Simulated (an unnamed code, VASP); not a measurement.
# ZnS (Sphalerite): VASP beside the unnamed code

Aim: how closely do two programs agree when they are given the same cell, functional and k mesh? The cell is a member of a volume series, scaled by 1.015 from a relaxed one, so a pressure remains.

Calculated with the unnamed code; plane waves, with VASP 6.6.1 beside it; single point at LDA and single point at r2SCAN.

**1. The structure**

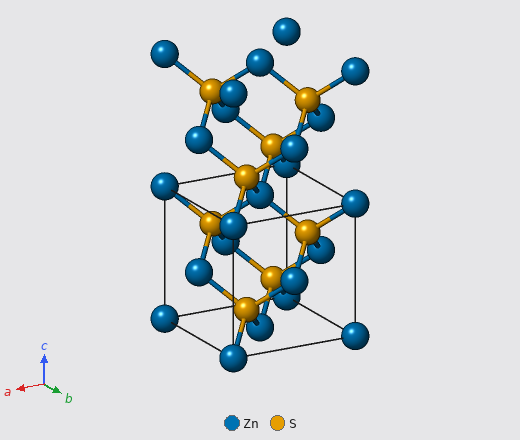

The cell as given, from a free direction (zinc blue, sulfur orange). 1×1×2 cells are drawn. This picture shows the conventional cell, with its axes. Bonds to atoms that aren't drawn are left out. Some periodic images of atoms are drawn too.

As a file:

```cif
data_structure
_symmetry_space_group_name_H-M 'F-43m'
_symmetry_Int_Tables_number 216
_cell_length_a 5.3283
_cell_length_b 5.3283
_cell_length_c 5.3283
_cell_angle_alpha 90.000
_cell_angle_beta 90.000
_cell_angle_gamma 90.000
_cell_volume 151.28
loop_
_atom_site_label
_atom_site_type_symbol
_atom_site_symmetry_multiplicity
_atom_site_Wyckoff_symbol
_atom_site_fract_x
_atom_site_fract_y
_atom_site_fract_z
_atom_site_occupancy
Zn1 Zn 4 a 0.00000 0.00000 0.00000 1
S1 S 4 c 0.25000 0.25000 0.25000 1
```

**2. The unnamed code: single point, LDA**

The unnamed code runs on its default PAW (the set named soft_2) files.

A single point gives forces, pressure and levels at one fixed geometry, so differences don't come from the geometry; what else differs is listed under the comparison.

input.yaml reads:

```yaml
crystal:
  lattice:
    - [0.0, 2.66415715, 2.66415715]
    - [2.66415715, 0.0, 2.66415715]
    - [2.66415715, 2.66415715, 0.0]
  atoms:
    - { symbol: Zn, position: [0.0, 0.0, 0.0] }
    - { symbol: S, position: [0.75, 0.75, 0.75] }
hamiltonian:
  xc: lda
  pseudopotentials: { kind: paw }
kpoints:
  mp_grid: { grid: [8, 8, 8] }
scf:
  occupations: { method: gaussian, width: 0.03 }
  n_extra_bands: 4
output:
  forces: true
  stress: true
  eigenvalues: true
```

The run is started by

```console
$ dft run input.yaml --threads 2 --pin off --max-ram 4608MiB --backend cpu --events-out ev --progress --plain --runs-dir out
```

Numbers of over 12 decimals in the logs are rounded to 6 here.

Log:

```text
scf.n_extra_bands = 4 over 9 filled bands (N_el = 18.0): the run solves 13 bands
Engine: dft, aarch64-unknown-linux-gnu
Pseudopotentials: kind: paw
Pseudopotential: Zn, paw, valence charge 12, recommended cutoff 420 eV (normal), Zn.paw
Pseudopotential: S, paw, valence charge 6, recommended cutoff 420 eV (normal), S.paw
Functional definition: SPW92
  exchange = slater_x
  correlation = pw_c
Crystal: 2 atoms, lattice volume = 37.819 Å³
Basis set: ecut = 420 eV, 725 PW (Γ)
Bands: 13, of which v1, the nominal top of the filled ones, is band 9 counted from 1 (8 counted from 0)
Symmetry: 24 space group operations
Space group: F-43m (ITA 216), of the structure as read, at distance tolerance 3.4e-5 Å
k-points: 29 of 512 (time reversal used)
Non-local potential: Zn, projectors of the file, l = 0: 2, l = 1: 2, l = 2: 3, l = 3: 1
Non-local potential: S, projectors of the file, l = 0: 2, l = 1: 2, l = 2: 2
PAW form: soft (Blöchl's): semilocal exchange-correlation on the pseudo side does not see the compensation charge
PAW frozen core: Zn, regenerated for the run's functional, and the local potential with it (the file was generated under x = pbe(κ = 0.804, μ = 0.219515), c = pbe(β = 0.066725))
PAW frozen core: S, regenerated for the run's functional, and the local potential with it (the file was generated under x = pbe(κ = 0.804, μ = 0.219515), c = pbe(β = 0.066725))
PAW one-centre angular grid: Zn, 590 points (default); XC on 64 Gauss nodes
PAW one-centre angular grid: S, 110 points (default); XC on 64 Gauss nodes
Initial density: superposition of atomic densities (neutral atoms: chi_scale 0, normalization atom), corrected by the library's trained network
Initial wavefunctions: pseudopotential atomic-orbital guess
Functional: x = slater, c = lda
SCF iter   1: F=—  HF=-4117.441937 eV  |F-HF|=—  |Δ(HF+E_count)|=         —  Δρ=7.15e-3  dr2=1.77e-2  ethr=1.77e-3  ⟨swp⟩=5.6  Hψ=2240  notcnv=0
preconditioner: auto → none  [insulator: Δε(μ)=1.977 eV  Ē_g=12.330 eV  σ=0.030 eV  W_gap=1.00  n_scr=14 (ndim 8)  ℏωp=25.6 eV  f_vac=0.021  D(μ)=0.00/eV (n_scr^D=0)  ε∞_Penn≈5.3]
SCF iter   2: F=—  HF=-4117.436223 eV  |F-HF|=—  |Δ(HF+E_count)|=   5.71e-3  Δρ=2.35e-3  dr2=9.87e-4  ethr=9.85e-5  ⟨swp⟩=3.0  Hψ=977  notcnv=0
SCF iter   3: F=—  HF=-4117.435942 eV  |F-HF|=—  |Δ(HF+E_count)|=   2.81e-4  Δρ=1.17e-3  dr2=2.28e-4  ethr=5.48e-6  ⟨swp⟩=2.0  Hψ=638  notcnv=0
SCF iter   4: F=—  HF=-4117.435927 eV  |F-HF|=—  |Δ(HF+E_count)|=   1.49e-5  Δρ=5.39e-4  dr2=7.89e-5  ethr=1.27e-6  ⟨swp⟩=2.0  Hψ=605  notcnv=0
SCF iter   5: F=—  HF=-4117.435885 eV  |F-HF|=—  |Δ(HF+E_count)|=   4.23e-5  Δρ=3.30e-5  dr2=4.44e-7  ethr=4.38e-7  ⟨swp⟩=2.0  Hψ=609  notcnv=0
SCF iter   6: F=-4117.435885 eV  HF=-4117.435885 eV  |F-HF|=1.05e-8  |Δ(HF+E_count)|=   1.60e-7  Δρ=8.42e-6  dr2=1.29e-8  ethr=5.56e-10  ⟨swp⟩=5.0  Hψ=1822  notcnv=0
SCF 1 converged in 6 iterations: F = -4117.435885 eV  dr2 = 1.29e-8
  greatest PAW one-centre occupation: 0.983 electrons in one spin orbital (limit 2), on the Zn atom at site 0 (counted from 0), in its partial waves of l = 2
SCF converged after 6 iterations
Free energy (F): -4117.435885 eV
Harris-Foulkes:  -4117.435885 eV  (|F-HF|=1.05e-8)
Internal energy: -4117.435885 eV  (E = F + TS)
E sigma→0 (E₀):  -4117.435885 eV
Fermi energy:    7.093392 eV
--- Per-component energies (eV) ---
  E_band       = 5.667163
  E_kinetic    = 239.744641
  E_local      = -2018.132273  (includes V_loc(G=0)·N_el)
  E_nonlocal   = 646.061085
  E_hartree    = 841.553061
  E_xc         = -232.298749
  E_vxc        = -141.937992  (∫ρ·V_xc dr)
  E_paw        = -2324.890763  (= ΣΔE_a)
  E_vpaw       = -403.177266  (= ΣTr[D̂ρ^β])
  E_aug_tail   = -0.000385  (compensation charges beyond the density's cutoff)
  E_ewald      = -1271.182840
  E_core_change = 1.710339  (= ΣΔE_core)
  E_smearing   = -0.000000  (= −TS)
  E_closure    = -0.000000  (closes the sum)
  Σ components = -4117.435885   (vs F -4117.435885, Δ=0.00e0)
--- Forces (eV/Å), atoms counted from 1 ---
  atom   1  Zn    -0.00000000     0.00000000     0.00000000
  atom   2  S      0.00000000    -0.00000000     0.00000000
  max |Σ_I F_I| component: 3.70e-17 eV/Å
--- Stress (GPa, compression-positive) ---
       -1.483362      -0.000000      -0.000000
        0.000000      -1.483362       0.000000
       -0.000000       0.000000      -1.483362
  P = ⅓ Tr σ = -1.4834 GPa (-14.834 kbar)
--- Band table (eV; the first three rows and the last of 29) ---
  k-point 0: bands = [... 5 lower, -0.0588, 6.0706, 6.0706, 6.0706, 8.1157, 12.2581, 12.2581, 12.2581]
  k-point 1: bands = [... 5 lower, -0.0608, 4.8789, 5.9084, 5.9084, 8.9629, 12.1804, 12.5267, 12.5267]
  k-point 2: bands = [... 5 lower, -0.0575, 3.0613, 5.5588, 5.5588, 9.4512, 12.8994, 12.9122, 12.9122]
  k-point 28: bands = [... 5 lower, 0.3963, 1.1856, 3.0564, 3.1312, 11.5799, 12.1487, 13.8194, 14.0402]
```

Elapsed: 1.6 s, on 2 threads of Arm Neoverse N1, shared host; peak memory 0.27 GiB; 2.8 s of CPU time.

The run ends at a pressure of -1.48 GPa.

**3. VASP: single point, LDA**

The same cell, functional (in two slightly different forms), mesh and smearing now go to VASP, with its own data sets and cutoff.

Lines of VASP's logs that name or quote its potential files are left out.

The input asks for a relaxation, which ended at its first step since no free force or stress exceeded the threshold; so it serves as a single point.

INCAR reads:

```
SYSTEM = ZnS
PREC = Accurate
ENCUT = 500
EDIFF = 1E-06
NELM = 100
ISMEAR = 0
SIGMA = 0.03
LREAL = .FALSE.
ALGO = Normal
GGA = CA
NBANDS = 15
LORBIT = 11
LWAVE = .FALSE.
LCHARG = .FALSE.
KPAR = 4
IBRION = 2
NSW = 30
ISIF = 4
EDIFFG = -0.01
```

POSCAR reads:

```
ZnS
1.0
    0.0000000000      2.6641571465      2.6641571465
    2.6641571465      0.0000000000      2.6641571465
    2.6641571465      2.6641571465      0.0000000000
Zn S
1 1
Direct
    0.0000000000      0.0000000000      0.0000000000
    0.7500000000      0.7500000000      0.7500000000
```

KPOINTS reads:

```
Automatic mesh
0
Gamma
8 8 8
0 0 0
```

The projector-augmented-wave data sets are Zn and S (LDA family, release 64).

The run is started by

```console
$ mpirun -np 4 vasp_std
```

Log:

```text
[banner, memory and clock lines left out]
running    4 mpi-ranks, on    1 nodes
 distrk:  each k-point on    1 cores,    4 groups
 distr:  one band on    1 cores,    1 groups

 POSCAR found type information on POSCAR ZnS
 POSCAR found :  2 types and       2 ions
 LDA part: xc-table for (Slater(with rela. corr.)+CA(PZ))
 , standard interpolation
 POSCAR, INCAR and KPOINTS ok, starting setup
 FFT: planning ... GRIDC
 FFT: planning ... GRID_SOFT
 FFT: planning ... GRID
 WAVECAR not read
 entering main loop
       N       E                     dE             d eps       ncg     rms          rms(c)
DAV:   1     0.838641828214E+02    0.83864E+02   -0.89802E+03   870   0.141E+03
DAV:   2    -0.295116119439E+01   -0.86815E+02   -0.81581E+02   975   0.260E+02
DAV:   3    -0.857560471385E+01   -0.56244E+01   -0.55955E+01  1052   0.664E+01
DAV:   4    -0.863867226456E+01   -0.63068E-01   -0.63047E-01  1066   0.713E+00
DAV:   5    -0.863948389032E+01   -0.81163E-03   -0.81158E-03  1122   0.791E-01    0.742E+00
DAV:   6    -0.824064836009E+01    0.39884E+00   -0.80110E-01  1306   0.334E+01    0.570E+00
DAV:   7    -0.821200903461E+01    0.28639E-01   -0.24472E-01  1052   0.525E+00    0.271E+00
DAV:   8    -0.820595635989E+01    0.60527E-02   -0.54543E-03  1300   0.123E+00    0.614E-01
DAV:   9    -0.820541992570E+01    0.53643E-03   -0.11453E-03   968   0.264E-01    0.857E-02
DAV:  10    -0.820543557032E+01   -0.15645E-04   -0.80947E-05  1108   0.803E-02    0.167E-02
DAV:  11    -0.820543241634E+01    0.31540E-05   -0.90047E-06  1361   0.614E-02    0.368E-03
DAV:  12    -0.820543253806E+01   -0.12172E-06   -0.11316E-06   646   0.919E-03
   1 F= -.82054325E+01 E0= -.82054325E+01  d E =-.820543E+01
 curvature:   0.00 expect dE= 0.000E+00 dE for cont linesearch  0.000E+00
 trial: gam= 0.00000 g(F)=  0.648E-46 g(S)=  0.254E-33 ort = 0.000E+00 (trialstep = 0.100E+01)
 search vector abs. value=  0.100E-09
 reached required accuracy - stopping structural energy minimisation
```

From OUTCAR (step 3):

```text
ion  position               nearest neighbor table
   1  0.000  0.000  0.000-   2 2.31   2 2.31   2 2.31   2 2.31
   2  0.750  0.750  0.750-   1 2.31   1 2.31   1 2.31   1 2.31

  LATTYP: Found a face centered cubic cell.
 ALAT       =     5.3283142930

 Subroutine GETGRP returns: Found 24 space group operations
 (whereof 24 operations were pure point group operations)

The static configuration has the point symmetry T_d .

 Found     29 irreducible k-points:

   k-points           NKPTS =     29   k-points in BZ     NKDIM =     29   number of bands    NBANDS=     15

   dimension x,y,z NGX =    28 NGY =   28 NGZ =   28
   dimension x,y,z NGXF=    56 NGYF=   56 NGZF=   56

   ENCUT  =  500.0 eV  36.75 Ry    6.06 a.u.   6.87  6.87  6.87*2*pi/ulx,y,z

   NELECT =      18.0000    total number of electrons

 k-points in reciprocal lattice and weights: Automatic mesh
   0.00000000  0.00000000  0.00000000       0.002
   0.12500000  0.00000000  0.00000000       0.016
   0.25000000  0.00000000  0.00000000       0.016
   0.37500000  0.00000000  0.00000000       0.016
   0.50000000  0.00000000  0.00000000       0.008
   0.12500000  0.12500000  0.00000000       0.012
   0.25000000  0.12500000  0.00000000       0.047
   0.37500000  0.12500000  0.00000000       0.047
   0.50000000  0.12500000  0.00000000       0.047
[...]
-0.37500000  0.50000000  0.12500000       0.023
  -0.25000000  0.50000000  0.25000000       0.012

 average (electrostatic) potential at core
       1 -37.1730       2 -88.8920

 E-fermi :   2.4849

 k-point     1 :       0.0000    0.0000    0.0000
  band No.  band energies     occupation
    ...
      5      -3.8092      2.00000
      6      -3.8092      2.00000
      7       2.3351      2.00000
      8       2.3351      2.00000
      9       2.3351      2.00000
     10       4.4138      0.00000
     11       8.5588      0.00000
     12       8.5588      0.00000
     13       8.5588      0.00000
     14      14.1384      0.00000
    ...

 k-point     2 :       0.1250    0.0000    0.0000
  band No.  band energies     occupation
    ...
      5      -3.8112      2.00000
      6      -3.8112      2.00000
      7       1.1464      2.00000
      8       2.1730      2.00000
      9       2.1730      2.00000
     10       5.2569      0.00000
     11       8.4804      0.00000
     12       8.8295      0.00000
     13       8.8295      0.00000
     14      13.4804      0.00000
    ...

 k-point     3 :       0.2500    0.0000    0.0000
  band No.  band energies     occupation
    ...
      5      -3.8079      2.00000
      6      -3.8079      2.00000
      7      -0.6727      2.00000
      8       1.8235      2.00000
      9       1.8235      2.00000
     10       5.7436      0.00000
     11       9.1995      0.00000
     12       9.2171      0.00000
     13       9.2171      0.00000
     14      13.2618      0.00000
    ...

  Total       -0.2980681     -0.2980681     -0.2980681      0.0000000     -0.0000000      0.0000000
  in kB      -12.6274775    -12.6274775    -12.6274775      0.0000000     -0.0000000      0.0000000
  external PRESSURE =     -12.6274775 kB  Pullay stress =       0.0000000 kB

  energy-cutoff  :      500.00
  volume of cell :       37.82
      direct lattice vectors                 reciprocal lattice vectors
     0.000000000  2.664157147  2.664157147    -0.187676617  0.187676617  0.187676617
     2.664157147  0.000000000  2.664157147     0.187676617 -0.187676617  0.187676617
     2.664157147  2.664157147  0.000000000     0.187676617  0.187676617 -0.187676617

 POSITION                                       TOTAL-FORCE (eV/Angst)
 -----------------------------------------------------------------------------------
      0.00000      0.00000      0.00000        -0.000000      0.000000     -0.000000
      3.99624      3.99624      3.99624         0.000000     -0.000000      0.000000
 -----------------------------------------------------------------------------------
    total drift:                               -0.000001     -0.000001     -0.000001

  FREE ENERGIE OF THE ION-ELECTRON SYSTEM (eV)
  ---------------------------------------------------
  free  energy   TOTEN  =        -8.2054325381 eV

  energy  without entropy=       -8.2054325381  energy(sigma->0) =       -8.20543254

 reached required accuracy - stopping structural energy minimisation

 total charge
# of ion       s       p       d       tot
------------------------------------------
    1        0.545   0.525   9.802  10.872
    2        1.313   2.434   0.000   3.747
--------------------------------------------------
tot          1.858   2.959   9.802  14.619

[... 3 further parts left out ...]
```

**4. Differences**

Known differences besides the PAW data sets themselves: the two LDA forms differ slightly; the cutoff is 420 eV in the unnamed code and 500 eV in VASP; the unnamed code makes its cores anew for this functional, VASP keeps those of its LDA data sets. Total energies have different zeros and are not compared.

Both answers:

```tsv
quantity	unnamed code	VASP	difference
pressure (GPa)	-1.48	-1.26	-0.22
gap on the k mesh (eV)	2.045	2.079	-0.034
```

The unnamed code's pressure holds a Pulay correction of 0.05 GPa; VASP's holds none.

**5. VASP: single point, LDA**

A single point gives forces, pressure and levels at one fixed geometry, so differences don't come from the geometry; what else differs is listed under the comparison. The cell compared in this pair holds 36.14 Å³, against 37.82 Å³ for the pair before.

The input asks for a relaxation, which ended at its first step since no free force or stress exceeded the threshold; so it serves as a single point.

Changes to INCAR since step 3:

```diff
@@ -3,3 +3,3 @@
 ENCUT = 500
-EDIFF = 1E-06
+EDIFF = 1E-07
 NELM = 100
@@ -16,4 +16,4 @@
 IBRION = 2
-NSW = 30
+NSW = 50
 ISIF = 4
-EDIFFG = -0.01
+EDIFFG = -0.002
```

POSCAR reads:

```
ZnS
1.0
    0.0000000000      2.6241887479      2.6241887479
    2.6241887479      0.0000000000      2.6241887479
    2.6241887479      2.6241887479      0.0000000000
Zn S
1 1
Direct
    0.0000000000      0.0000000000      0.0000000000
    0.7500000000      0.7500000000      0.7500000000
```

KPOINTS is that of step 3.

The run is started by

```console
$ mpirun -np 4 vasp_std
```

Log:

```text
[... set-up lines as in an earlier step ...]
 entering main loop
       N       E                     dE             d eps       ncg     rms          rms(c)
DAV:   1     0.902575671711E+02    0.90258E+02   -0.90518E+03   870   0.145E+03
DAV:   2    -0.288215292446E+01   -0.93140E+02   -0.87310E+02   989   0.274E+02
DAV:   3    -0.858057436323E+01   -0.56984E+01   -0.56760E+01  1073   0.677E+01
DAV:   4    -0.864346664161E+01   -0.62892E-01   -0.62875E-01  1031   0.734E+00
[...]
DAV:  11    -0.819767264202E+01    0.27408E-05   -0.12745E-05  1347   0.796E-02    0.868E-03
DAV:  12    -0.819767272360E+01   -0.81576E-07   -0.13880E-06  1059   0.175E-02    0.381E-03
DAV:  13    -0.819767273734E+01   -0.13743E-07   -0.97921E-08   694   0.417E-03
   1 F= -.81976727E+01 E0= -.81976727E+01  d E =-.819767E+01
[...]
reached required accuracy - stopping structural energy minimisation
```

Parts of OUTCAR (step 5):

```text
  Total        0.6358718      0.6358718      0.6358718      0.0000000      0.0000000      0.0000000
  in kB       28.1880423     28.1880423     28.1880423      0.0000000      0.0000000      0.0000000
  external PRESSURE =      28.1880423 kB  Pullay stress =       0.0000000 kB

 POSITION                                       TOTAL-FORCE (eV/Angst)
 -----------------------------------------------------------------------------------
      0.00000      0.00000      0.00000        -0.000000      0.000000     -0.000000
      3.93628      3.93628      3.93628         0.000000     -0.000000      0.000000
 -----------------------------------------------------------------------------------
    total drift:                               -0.000001     -0.000001     -0.000001

  FREE ENERGIE OF THE ION-ELECTRON SYSTEM (eV)
  ---------------------------------------------------
  free  energy   TOTEN  =        -8.1976727373 eV

  energy  without entropy=       -8.1976727373  energy(sigma->0) =       -8.19767274

[... 2 parts as in an earlier step ...]

[... 2 further parts left out ...]
[key lines of the parts left out:]
E-fermi :   2.9632
```

**6. The unnamed code: single point, LDA**

The same cell, functional (in two slightly different forms), mesh and smearing now go to the unnamed code, which takes its cutoff from its data sets.

The cell is a member of a volume series, scaled by 0.97 from a relaxed one, so a pressure remains.

input.yaml, the sections that differ from step 2:

```yaml
crystal:
  lattice:
    - [0.0, 2.62418875, 2.62418875]
    - [2.62418875, 0.0, 2.62418875]
    - [2.62418875, 2.62418875, 0.0]
  atoms:
    - { symbol: Zn, position: [0.0, 0.0, 0.0] }
    - { symbol: S, position: [0.75, 0.75, 0.75] }
# hamiltonian, kpoints, scf, output: as in step 2
```

The run is started by

```console
$ dft run input.yaml --threads 2 --pin off --max-ram 4608MiB --backend cpu --events-out ev --progress --plain --runs-dir out
```

Log:

```text
[...]
Crystal: 2 atoms, lattice volume = 36.142 Å³
Basis set: ecut = 420 eV, 725 PW (Γ)
Bands: 13, of which v1, the nominal top of the filled ones, is band 9 counted from 1 (8 counted from 0)
Symmetry: 24 space group operations
[...]
k-points: 29 of 512 (time reversal used)
[...]
P = ⅓ Tr σ = 2.5298 GPa (25.298 kbar)
--- Band table (eV; the first three rows and the last of 29) ---
  k-point 0: bands = [... 5 lower, 0.4193, 6.7057, 6.7057, 6.7057, 8.9564, 12.8480, 12.8480, 12.8480]
  k-point 1: bands = [... 5 lower, 0.4169, 5.4843, 6.5300, 6.5300, 9.7887, 12.8104, 13.1328, 13.1328]
  k-point 2: bands = [... 5 lower, 0.4204, 3.5849, 6.1532, 6.1532, 10.2123, 13.5334, 13.5334, 13.6505]
  k-point 28: bands = [... 5 lower, 0.9272, 1.5911, 3.4486, 3.5800, 12.2001, 12.9787, 14.5450, 14.6481]
[key lines of the parts left out:]
SCF converged after 6 iterations
Free energy (F): -4117.431264 eV
Fermi energy:    7.831299 eV
```

Elapsed: 1.6 s, on 2 threads; peak memory 0.27 GiB.

The run ends at a pressure of 2.53 GPa.

**7. Comparison**

Compared:

```tsv
quantity	unnamed code	VASP	difference
pressure (GPa)	2.53	2.82	-0.29
gap on the k mesh (eV)	2.251	2.288	-0.037
```

The unnamed code's pressure holds a Pulay correction of 0.06 GPa; VASP's holds none.

(Continued in part 2 of 2.)

[Lines on the potential files, build, host, timing and source positions are cut from VASP's logs without a mark.]

[Logs are printed without paths, hosts, clocks, repeated set-up lines and the standing remarks that a program may print on its own settings, such as how far it seeks lower states.]

[Hosts, paths, dates, database ids (printed as entryN), source tags and the programs' standing remarks are cut or masked in the printed files.]
